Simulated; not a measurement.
# Collinear magnetic orders of Co

Aim: find out whether Co carries moments, and which collinear order costs least.

Calculated with an electronic-structure code; LDA; plane-wave spin-polarised DFT, collinear, default PAW files, self-consistent single point.

In doubt: warnings of the run leave room for a lower electronic state (step 4), so energies may not be the lowest and differences between runs may mislead.

## (1) The structure

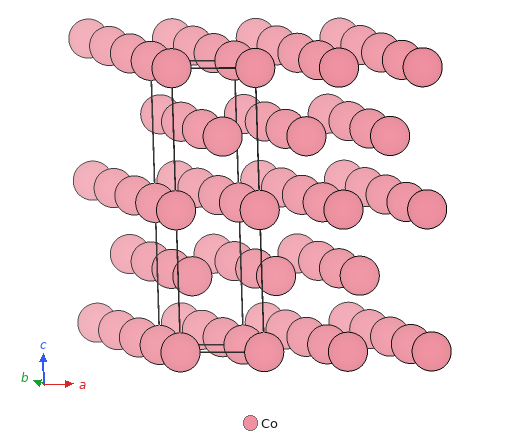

The cell as given, slightly off an axis (cobalt pink). 3×4×1 cells are drawn. Some periodic images of atoms are drawn too.

Structure file:

```cif
data_structure
_symmetry_space_group_name_H-M 'P 1'
_symmetry_Int_Tables_number 1
_cell_length_a 2.4706
_cell_length_b 2.4706
_cell_length_c 8.0882
_cell_angle_alpha 90.000
_cell_angle_beta 90.000
_cell_angle_gamma 120.000
_cell_volume 42.75
loop_
_atom_site_label
_atom_site_type_symbol
_atom_site_fract_x
_atom_site_fract_y
_atom_site_fract_z
_atom_site_occupancy
Co1 Co 0.00000 0.00000 0.00000 1
Co2 Co 0.33333 0.66667 0.25000 1
Co3 Co 0.00000 0.00000 0.50000 1
Co4 Co 0.66667 0.33333 0.75000 1
```

## (2) Start 1: ferro ++++

The density is converged from the given moments; the state reached depends on that start.

All moments start parallel, the simplest order.

input.yaml

```yaml
crystal:
  lattice:
    - [2.4705617809, 0.0, 0.0]
    - [-1.2352808905, 2.1395692639, 0.0]
    - [0.0, 0.0, 8.0882338]
  atoms:
    - { symbol: Co, position: [0.0, 0.0, 0.0], spin: 2.0 }
    - { symbol: Co, position: [0.33333333, 0.66666667, 0.25], spin: 2.0 }
    - { symbol: Co, position: [0.0, 0.0, 0.5], spin: 2.0 }
    - { symbol: Co, position: [0.66666667, 0.33333333, 0.75], spin: 2.0 }
magnetization:
  spin_polarized: true
kpoints:
  mp_grid: { grid: [20, 20, 6] }
hamiltonian:
  xc: lda
scf:
  occupations: { method: fermi_dirac, width: 0.05 }
  lower_state_search: "off"
checkpoint:
  write: ground.run
  compress: false
  write_wavefunctions: false
  write_every: 100000
```

The run is started by

```console
$ dft run input.yaml --threads 2 --pin off --max-ram 5120MiB --backend cpu --events-out ev --progress --plain --runs-dir out
```

Numbers of over 12 decimals in the logs are rounded to 6 here.

Log:

```text
Engine: dft, aarch64-unknown-linux-gnu
Pseudopotentials: kind: paw
Pseudopotential: Co, paw, valence charge 17, recommended cutoff 420 eV (normal), Co.paw
Functional definition: SPW92
  exchange = slater_x
  correlation = pw_c
Crystal: 4 atoms, lattice volume = 42.754 Å³
Basis set: ecut = 420 eV, 813 PW (Γ)
Bands: 46, of which v1, the nominal top of the filled ones, is band 34 counted from 1 (33 counted from 0)
Symmetry: 24 space group operations
Space group: P63/mmc (ITA 194), of the structure as read, at distance tolerance 3.5e-5 Å
Magnetic group: BNS 194.263 (UNI 1493), of the structure as read, at distance tolerance 3.5e-5 Å
k-points: 176 of 2400
Non-local potential: Co, projectors of the file, l = 0: 3, l = 1: 2, l = 2: 3, l = 3: 1
PAW form: soft (Blöchl's): semilocal exchange-correlation on the pseudo side does not see the compensation charge
PAW frozen core: Co, regenerated for the run's functional, and the local potential with it (the file was generated under x = pbe(κ = 0.804, μ = 0.219515), c = pbe(β = 0.066725))
PAW one-centre angular grid: Co, 590 points (default); XC on 64 Gauss nodes
Initial density: superposition of atomic densities (chi_scale 0.1, normalization cell)
Starting moments: Σ|m| = 8 μB on 4 of 4 sites
Initial wavefunctions: pseudopotential atomic-orbital guess
Functional: x = slater, c = lda
iter 1 solved again at ethr=1.56e-3 eV; its pass at ethr=3.10e-3 eV (dr2=1.06e0 eV) is discarded
SCF iter   1: F=—  HF=-20250.854015 eV  |F-HF|=—  |Δ(HF+E_count)|=         —  Δρ=4.44e-2 (↑4.08e-2 ↓4.44e-2)  dr2=1.07e0  dr2_m=2.20e-1  M=6.573 μB ∫|m|=6.730 μB  β_m=0.30  ethr=1.56e-3  ⟨swp⟩=1.2  Hψ=73192  notcnv=0
preconditioner: auto → Kerker (q_TF=auto, 2.948 Å⁻¹)  [metal: Δε(μ)=0.003 eV  Ē_g=9.536 eV  σ=0.050 eV  W_gap=0.01  n_scr=12 (ndim 8)  ℏωp=34.1 eV  f_vac=0.000  D(μ)=3.55/eV (n_scr^D=50)]
spin=Collinear: Kerker preconditioning applied to the charge; magnetization (m = ρ↑ − ρ↓) channel mixes plain (no charge-response kernel on spin).
SCF iter   2: F=—  HF=-20250.804113 eV  |F-HF|=—  |Δ(HF+E_count)|=   4.99e-2  Δρ=2.20e-2 (↑1.94e-2 ↓2.20e-2)  dr2=1.38e-1  dr2_m=1.12e-1  M=6.507 μB ∫|m|=6.723 μB  β_m=0.30  ethr=1.56e-3  ⟨swp⟩=2.4  Hψ=23370  notcnv=0
SCF iter   3: F=—  HF=-20250.834112 eV  |F-HF|=—  |Δ(HF+E_count)|=   3.00e-2  Δρ=1.88e-2 (↑1.29e-2 ↓1.88e-2)  dr2=1.20e-1  dr2_m=6.83e-2  M=6.460 μB ∫|m|=6.723 μB  β_m=0.30  ethr=2.03e-4  ⟨swp⟩=2.4  Hψ=26135  notcnv=0  defer=518
SCF iter   4: F=—  HF=-20250.866939 eV  |F-HF|=—  |Δ(HF+E_count)|=   3.28e-2  Δρ=9.42e-3 (↑8.98e-3 ↓9.42e-3)  dr2=8.98e-3  dr2_m=3.01e-2  M=6.433 μB ∫|m|=6.732 μB  β_m=0.30  ethr=1.76e-4  ⟨swp⟩=2.0  Hψ=19105  notcnv=0  defer=684
SCF iter   5: F=—  HF=-20250.902012 eV  |F-HF|=—  |Δ(HF+E_count)|=   3.51e-2  Δρ=7.73e-3 (↑7.73e-3 ↓7.50e-3)  dr2=1.72e-2  dr2_m=1.62e-2  M=6.400 μB ∫|m|=6.725 μB  β_m=0.30  ethr=1.32e-5  ⟨swp⟩=2.1  Hψ=31087  notcnv=0  defer=764
SCF iter   6: F=—  HF=-20250.905126 eV  |F-HF|=—  |Δ(HF+E_count)|=   3.11e-3  Δρ=5.39e-3 (↑5.39e-3 ↓4.80e-3)  dr2=5.59e-3  dr2_m=8.09e-3  M=6.388 μB ∫|m|=6.734 μB  β_m=0.30  ethr=1.32e-5  ⟨swp⟩=2.6  Hψ=24671  notcnv=0  defer=764
SCF iter   7: F=—  HF=-20250.906400 eV  |F-HF|=—  |Δ(HF+E_count)|=   1.27e-3  Δρ=3.64e-3 (↑3.11e-3 ↓3.64e-3)  dr2=3.00e-4  dr2_m=4.20e-3  M=6.382 μB ∫|m|=6.743 μB  β_m=0.30  ethr=8.22e-6  ⟨swp⟩=2.2  Hψ=23751  notcnv=0  defer=764
SCF iter   8: F=—  HF=-20250.910271 eV  |F-HF|=—  |Δ(HF+E_count)|=   3.87e-3  Δρ=3.37e-3 (↑2.38e-3 ↓3.37e-3)  dr2=1.99e-3  dr2_m=2.23e-3  M=6.378 μB ∫|m|=6.751 μB  β_m=0.30  ethr=4.42e-7  ⟨swp⟩=2.3  Hψ=28150  notcnv=0  defer=764
Mixer restart at iter 8: flushing history
spin-set hold released at iteration 8 (site moments contracting): the magnetisation degrees of freedom join the quasi-Newton model from the next iteration; the mixer history was flushed
SCF iter   9: F=—  HF=-20250.912137 eV  |F-HF|=—  |Δ(HF+E_count)|=   1.87e-3  Δρ=2.75e-3 (↑1.72e-3 ↓2.75e-3)  dr2=1.74e-3  dr2_m=1.27e-3  M=6.374 μB ∫|m|=6.756 μB  β_m=0.65  ethr=4.42e-7  ⟨swp⟩=2.2  Hψ=25940  notcnv=0  defer=764
SCF iter  10: F=—  HF=-20250.917227 eV  |F-HF|=—  |Δ(HF+E_count)|=   5.09e-3  Δρ=1.22e-2 (↑3.74e-3 ↓1.22e-2)  dr2=9.38e-2  dr2_m=7.34e-3  M=6.363 μB ∫|m|=6.768 μB  β_m=0.37  ethr=4.42e-7  ⟨swp⟩=2.2  Hψ=31077  notcnv=0  defer=774  recentre
SCF iter  11: F=—  HF=-20250.913884 eV  |F-HF|=—  |Δ(HF+E_count)|=   3.34e-3  Δρ=5.17e-4 (↑4.11e-4 ↓5.17e-4)  dr2=4.96e-5  dr2_m=6.83e-5  M=6.364 μB ∫|m|=6.770 μB  β_m=0.53  ethr=4.42e-7  ⟨swp⟩=2.1  Hψ=30588  notcnv=0  defer=814
SCF iter  12: F=—  HF=-20250.913908 eV  |F-HF|=—  |Δ(HF+E_count)|=   2.37e-5  Δρ=2.86e-4 (↑1.71e-4 ↓2.86e-4)  dr2=7.47e-6  dr2_m=1.95e-5  M=6.363 μB ∫|m|=6.773 μB  β_m=0.63  ethr=7.29e-8  ⟨swp⟩=2.0  Hψ=22182  notcnv=0  defer=812
SCF iter  13: F=—  HF=-20250.913928 eV  |F-HF|=—  |Δ(HF+E_count)|=   1.95e-5  Δρ=1.84e-4 (↑1.84e-4 ↓7.11e-5)  dr2=1.51e-5  dr2_m=1.60e-6  M=6.363 μB ∫|m|=6.775 μB  β_m=0.71  ethr=1.10e-8  ⟨swp⟩=2.1  Hψ=27272  notcnv=0  defer=812
SCF iter  14: F=—  HF=-20250.913925 eV  |F-HF|=—  |Δ(HF+E_count)|=   2.81e-6  Δρ=5.33e-5 (↑1.43e-5 ↓5.33e-5)  dr2=5.30e-7  dr2_m=2.13e-7  M=6.364 μB ∫|m|=6.776 μB  β_m=0.74  ethr=1.10e-8  ⟨swp⟩=2.5  Hψ=26238  notcnv=0  defer=812
SCF iter  15: F=—  HF=-20250.913925 eV  |F-HF|=—  |Δ(HF+E_count)|=   3.74e-7  Δρ=3.14e-5 (↑1.49e-5 ↓3.14e-5)  dr2=3.73e-7  dr2_m=3.03e-8  M=6.364 μB ∫|m|=6.776 μB  β_m=0.87  ethr=7.80e-10  ⟨swp⟩=2.0  Hψ=21174  notcnv=0  defer=812
SCF iter  16: F=-20250.913925 eV  HF=-20250.913925 eV  |F-HF|=3.71e-9  |Δ(HF+E_count)|=   5.06e-8  Δρ=2.84e-6 (↑1.59e-6 ↓2.84e-6)  dr2=5.11e-9  dr2_m=3.47e-10  M=6.364 μB ∫|m|=6.777 μB  ethr=1.47e-10  ⟨swp⟩=1.9  Hψ=42532  notcnv=0
SCF 1 converged in 16 iterations: F = -20250.913925 eV  dr2 = 5.11e-9
  greatest PAW one-centre occupation: 1.002 electrons in one spin orbital (limit 2), on the Co atom at site 0 (counted from 0), in its partial waves of l = 1
SCF converged after 16 iterations
Magnetization: 6.3638 μB (37.1819 up, 30.8181 down)
Absolute magnetization: 6.7779 μB (∫|ρ↑−ρ↓|, with the PAW one-centre terms)
Spin contamination: 0.0726 ħ² per cell (⟨S²⟩ above its minimum at these occupations)
Per-site moments (μB) at R_I (Å): [(1.630037, 1.019107), (1.647572, 1.019107), (1.630037, 1.019107), (1.647572, 1.019107)]
Free energy (F): -20250.913925 eV
Harris-Foulkes:  -20250.913925 eV  (|F-HF|=3.71e-9)
Internal energy: -20250.883570 eV  (E = F + TS)
E sigma→0 (E₀):  -20250.898748 eV
Entropy (-TS):   -0.030355 eV (-7.589 meV/atom)
Fermi energy:    18.623427 eV
--- Per-component energies (eV) ---
  E_band       = -966.674832
  E_kinetic    = 1816.798377
  E_local      = -11260.357878  (includes V_loc(G=0)·N_el)
  E_nonlocal   = 1836.705481
  E_hartree    = 4706.836618
  E_xc         = -630.797371
  E_vxc        = -818.908930  (∫ρ·V_xc dr)
  E_paw        = -5808.880725  (= ΣΔE_a)
  E_vpaw       = -1954.591447  (= ΣTr[D̂ρ^β])
  E_aug_tail   = 0.000127  (compensation charges beyond the density's cutoff)
  E_ewald      = -10912.861201
  E_core_change = 1.673002  (= ΣΔE_core)
  E_smearing   = -0.030355  (= −TS)
  E_closure    = 0.000000  (closes the sum)
  Σ components = -20250.913925   (vs F -20250.913925, Δ=0.00e0)
```

It took 24 s on 2 threads of Arm Neoverse V2, shared host; peak memory 0.65 GiB.

In the SCF lines HF is the Harris–Foulkes energy and dr2 the Hartree energy of the density residual, in eV; the loop may stop once dr2 is under the threshold and the program's other checks hold. Hψ counts applications of the Hamiltonian.

Site moment by atom:

```tsv
atom	site moment (μB)
Co1	1.63
Co2	1.65
Co3	1.63
Co4	1.65
```

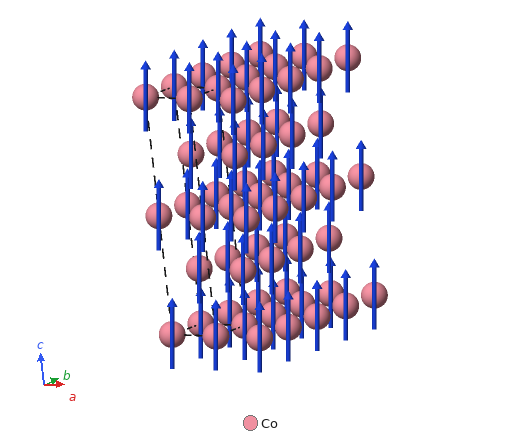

Site moment as arrows, the longest 1.65 μB. Up and down stand for the sign. Arrows give size and sign along the axis of quantisation, drawn up and down the page. 2×4×1 cells are drawn. Some periodic images of atoms are drawn too.

The run ends ferromagnetic, with moments up to 1.65 μB.

## (3) Order 2, typed as antiferro ++−−

Now an order with opposed moments, at the same cutoff and smearing.

input.yaml, the sections that differ from step 2:

```yaml
crystal:
  lattice:
    - [2.4705617809, 0.0, 0.0]
    - [-1.2352808905, 2.1395692639, 0.0]
    - [0.0, 0.0, 8.0882338]
  atoms:
    - { symbol: Co, position: [0.0, 0.0, 0.0], spin: 2.0 }
    - { symbol: Co, position: [0.33333333, 0.66666667, 0.25], spin: 2.0 }
    - { symbol: Co, position: [0.0, 0.0, 0.5], spin: -2.0 }
    - { symbol: Co, position: [0.66666667, 0.33333333, 0.75], spin: -2.0 }
# magnetization, kpoints, hamiltonian, scf, checkpoint: as in step 2
```

Log:

```text
[...]
Crystal: 4 atoms, lattice volume = 42.754 Å³
Basis set: ecut = 420 eV, 813 PW (Γ)
Bands: 46, of which v1, the nominal top of the filled ones, is band 34 counted from 1 (33 counted from 0)
Symmetry: 6 space group operations
[...]
k-points: 242 of 2400 (time reversal used)
[...]
Starting moments: Σ|m| = 8 μB on 4 of 4 sites
Starting magnetic order: altermagnet, g-wave, bulk spin-momentum locking; spin-degenerate planes through Γ normal to [0 0 1], [1 -1 0], [1 2 0], [2 1 0] of the run's lattice
[...]
SCF iter  27: F=-20250.519120 eV  HF=-20250.519120 eV  |F-HF|=9.09e-8  |Δ(HF+E_count)|=   1.98e-7  Δρ=5.69e-6 (↑5.69e-6 ↓5.68e-6)  dr2=9.51e-8  dr2_m=1.44e-9  M=-0.000 μB ∫|m|=5.524 μB  ethr=6.78e-11  ⟨swp⟩=1.0  Hψ=52036  notcnv=0
SCF 1 converged in 27 iterations: F = -20250.519120 eV  dr2 = 9.51e-8
[...]
SCF converged after 27 iterations
an eigenvalue changed by more than its tolerance at an iteration that met the thresholds in force, so the SCF went on 2 times, its first undamped step at iteration 24: the last check found none over its tolerance
Magnetization: -0.0001 μB (34.0000 up, 34.0000 down)
Absolute magnetization: 5.5249 μB (∫|ρ↑−ρ↓|, with the PAW one-centre terms)
[...]
Per-site moments (μB) at R_I (Å): [(1.294138, 1.019107), (1.398721, 1.019107), (-1.294160, 1.019107), (-1.398766, 1.019107)]
Free energy (F): -20250.519120 eV
[...]
Internal energy: -20250.469207 eV  (E = F + TS)
E sigma→0 (E₀):  -20250.494164 eV
Entropy (-TS):   -0.049913 eV (-12.478 meV/atom)
Fermi energy:    18.627049 eV
[...]
```

The job ended after 89 s (2 threads; peak memory 0.84 GiB).

Site moment by atom:

```tsv
atom	site moment (μB)
Co1	1.29
Co2	1.40
Co3	-1.29
Co4	-1.40
```

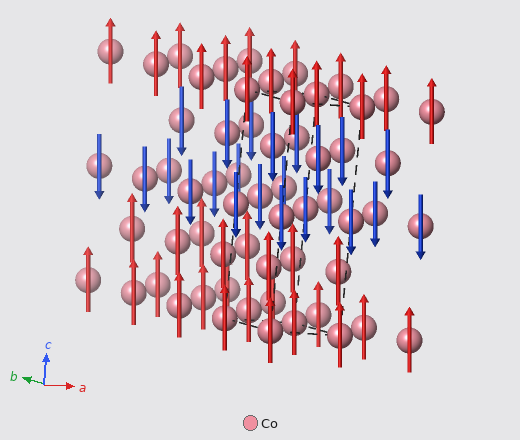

Site moment as arrows, the longest 1.40 μB. Up and down stand for the sign. Arrows give size and sign along the axis of quantisation, drawn up and down the page. The two directions have two colours. 2×4×1 cells are drawn. Some periodic images of atoms are drawn too.

The run ends antiferromagnetic, with moments up to 1.40 μB, 98.7 meV an atom above the first run in free energy.

## (4) Run 3 (antiferro +−+−)

A self-consistent run from these starting moments shows which magnetic state they lead to.

input.yaml, the sections that differ from step 3:

```yaml
crystal:
  lattice:
    - [2.4705617809, 0.0, 0.0]
    - [-1.2352808905, 2.1395692639, 0.0]
    - [0.0, 0.0, 8.0882338]
  atoms:
    - { symbol: Co, position: [0.0, 0.0, 0.0], spin: 2.0 }
    - { symbol: Co, position: [0.33333333, 0.66666667, 0.25], spin: -2.0 }
    - { symbol: Co, position: [0.0, 0.0, 0.5], spin: 2.0 }
    - { symbol: Co, position: [0.66666667, 0.33333333, 0.75], spin: -2.0 }
# magnetization, kpoints, hamiltonian, scf, checkpoint: as in step 3
```

Log:

```text
[...]
Crystal: 4 atoms, lattice volume = 42.754 Å³
Basis set: ecut = 420 eV, 813 PW (Γ)
Bands: 46, of which v1, the nominal top of the filled ones, is band 34 counted from 1 (33 counted from 0)
[... 1 set-up line as in the run before ...]
[...]
k-points: 176 of 2400
[...]
Starting moments: Σ|m| = 8 μB on 4 of 4 sites
[...]
Per-site moments (μB) at R_I (Å): [(3.4279249720668133e-6, 1.019107), (4.553583784327042e-6, 1.019107), (3.4279249719715547e-6, 1.019107), (4.553583784155509e-6, 1.019107)]
Free energy (F): -20250.310815 eV
[...]
Internal energy: -20250.227697 eV  (E = F + TS)
E sigma→0 (E₀):  -20250.269256 eV
Entropy (-TS):   -0.083118 eV (-20.780 meV/atom)
Fermi energy:    18.508118 eV
[...]
[key lines of the parts left out:]
SCF converged after 45 iterations
Magnetization: 0.0000 μB (34.0000 up, 34.0000 down)
```

Elapsed: 61 s, on 2 threads; peak memory 0.67 GiB; 2 min of CPU time.

The site moment vanishes on all atoms.

The run ends non-magnetic by the rule used here (no moment over 0.15 μB; the largest is 0.000), 151 meV an atom above the first run in free energy.

## (5) Order 4, typed as antiferro q=(0,1/2,1/2) +−+−−+−+

Wavevectors q are in fractions of the reciprocal vectors of the first cell as typed.

The cell is doubled to 8 atoms to hold this order.

input.yaml, the sections that differ from step 4:

```yaml
crystal:
  lattice:
    - [2.4705617809, 0.0, 0.0]
    - [-2.470561781, 4.2791385278, 0.0]
    - [-1.2352808905, 2.1395692639, 8.0882338]
  atoms:
    - { symbol: Co, position: [0.0, 0.0, 0.0], spin: 2.0 }
    - { symbol: Co, position: [0.0, 0.5, 0.0], spin: -2.0 }
    - { symbol: Co, position: [0.33333333, 0.208333335, 0.25], spin: 2.0 }
    - { symbol: Co, position: [0.33333333, 0.708333335, 0.25], spin: -2.0 }
    - { symbol: Co, position: [0.0, 0.75, 0.5], spin: -2.0 }
    - { symbol: Co, position: [0.0, 0.25, 0.5], spin: 2.0 }
    - { symbol: Co, position: [0.66666667, 0.791666665, 0.75], spin: -2.0 }
    - { symbol: Co, position: [0.66666667, 0.291666665, 0.75], spin: 2.0 }
kpoints:
  mp_grid: { grid: [20, 20, 20] }
# magnetization, hamiltonian, scf, checkpoint: as in step 4
```

Log:

```text
[... 6 set-up lines as in the run before ...]
name one with --spill-dir DIR, on a local disk that has 7.21 GiB free on top of a fifth of its size, which is kept free (a 1 TiB disk: 212.01 GiB free)
with nothing else changed it takes a maximum of at least 10.23 GiB, with nothing to spare, and 11.26 GiB leaves up to a tenth: --max-ram 11.26GiB where that set the maximum, else more of the term that did, and with no share typed, where 11.26 GiB is over 0.88 of the host's memory or its container's limit, a share of 0.88 or more that holds the maximum too (--max-ram-frac F), where one does; The budget is ten eleventh [...]
```

Run time: 4.4 s. Hardware: 2 threads; peak memory 0.36 GiB.

The program refused the input before any cycle.

## (6) Order 5, typed as antiferro q=(0,1/2,0) +−+−−++−

This order needs a doubled cell of 8 atoms.

input.yaml, the sections that differ from step 5:

```yaml
crystal:
  lattice:
    - [2.4705617809, 0.0, 0.0]
    - [-2.470561781, 4.2791385278, 0.0]
    - [0.0, 0.0, 8.0882338]
  atoms:
    - { symbol: Co, position: [0.0, 0.0, 0.0], spin: 2.0 }
    - { symbol: Co, position: [0.0, 0.5, 0.0], spin: -2.0 }
    - { symbol: Co, position: [0.33333333, 0.333333335, 0.25], spin: 2.0 }
    - { symbol: Co, position: [0.33333333, 0.833333335, 0.25], spin: -2.0 }
    - { symbol: Co, position: [0.0, 0.0, 0.5], spin: -2.0 }
    - { symbol: Co, position: [0.0, 0.5, 0.5], spin: 2.0 }
    - { symbol: Co, position: [0.66666667, 0.166666665, 0.75], spin: 2.0 }
    - { symbol: Co, position: [0.66666667, 0.666666665, 0.75], spin: -2.0 }
kpoints:
  mp_grid: { grid: [20, 10, 6] }
# magnetization, hamiltonian, scf, checkpoint: as in step 5
```

Log:

```text
[...]
Crystal: 8 atoms, lattice volume = 85.508 Å³
Basis set: ecut = 420 eV, 1661 PW (Γ)
Bands: 92, of which v1, the nominal top of the filled ones, is band 68 counted from 1 (67 counted from 0)
Symmetry: 4 space group operations
[...]
k-points: 244 of 1200 (time reversal used)
[...]
Starting moments: Σ|m| = 16 μB on 8 of 8 sites
[...]
Per-site moments (μB) at R_I (Å): [(-7.015326977499564e-6, 1.019107), (7.015326977497531e-6, 1.019107), (0.924950, 1.019107), (-0.924950, 1.019107), (7.015326977709495e-6, 1.019107), (-7.015326977711535e-6, 1.019107), (0.924950, 1.019107), (-0.924950, 1.019107)]
Free energy (F): -40500.664774 eV
[...]
Internal energy: -40500.520023 eV  (E = F + TS)
E sigma→0 (E₀):  -40500.592398 eV
Entropy (-TS):   -0.144751 eV (-18.094 meV/atom)
Fermi energy:    18.538157 eV
[...]
[key lines of the parts left out:]
SCF converged after 31 iterations
Magnetization: 0.0000 μB (68.0000 up, 68.0000 down)
```

Wall time 4.2 min (2 threads); peak memory 2 GiB; 8.3 min of CPU time.

The run ends antiferromagnetic, with moments up to 0.925 μB; some typed moments fell under 0.15 μB, 145 meV an atom above the first run in free energy.

## (7) Ranking

Lowest of the starts tried; no proof of the ground state; «order kept» is no where a typed moment turned over or fell under 0.15 μB. Ranking, by row:

```tsv
typed order	final state	order kept	energy over the lowest (meV an atom)	energy (meV a magnetic atom)	largest moment (μB)	net moment (μB a cell)	atoms
ferro ++++	ferromagnetic	yes	0	0	1.648	6.364	4
antiferro ++--	antiferromagnetic	yes	98.7	98.7	1.399	0	4
antiferro q=(0,1/2,0) +-+--++-	antiferromagnetic	no	145.4	145.4	0.925	0	8
antiferro +-+-	non-magnetic	no	150.8	150.8	0	0	4
```

## (8) What came out

| Property | Result |
| --- | --- |
| lowest state found | ferromagnetic (typed ferro ++++) |
| largest site moment in that state | 1.65 μB |
| net moment a cell in that state | 6.36 μB |
| next state | antiferromagnetic, 98.7 meV a magnetic atom higher |

In words: Of the runs that finished, the ferromagnetic state from the start «ferro ++++» lies lowest, with moments up to 1.65 μB, 99 meV a magnetic atom below the next, an antiferromagnetic state. 2 of 4 starts lost or turned typed moments, so their energies belong to the state reached, not the one typed. Not in the ranking, since the run did not finish: «antiferro q=(0,1/2,1/2) +−+−−+−+».

**Limits.** Only free energies at a smearing of 0.05 eV are compared; with states at the Fermi level the differences shift at zero width. Only 4 distinct collinear end states were compared; further patterns, canted and longer-period orders are not in the ranking. The cell is a computed entry of a database, at its computed volume; whether it is the phase that this substance takes at low temperature was not checked, so the results belong to this structure alone. The program's own search for lower states was off in the run that this rests on.

[Logs and program files are shortened in this print: banners, set-up blocks, solver, clock and traceback lines can be left out without a mark of their own.]

[Logs are printed without paths, hosts, clocks, repeated set-up lines and the standing remarks that a program may print on its own settings, such as how far it seeks lower states.]

[Hosts, paths, dates, database ids (printed as entryN), source tags and the programs' standing remarks are cut or masked in the printed files.]

[Where a cell is said to come from a database of computed structures, the database is the Materials Project.]
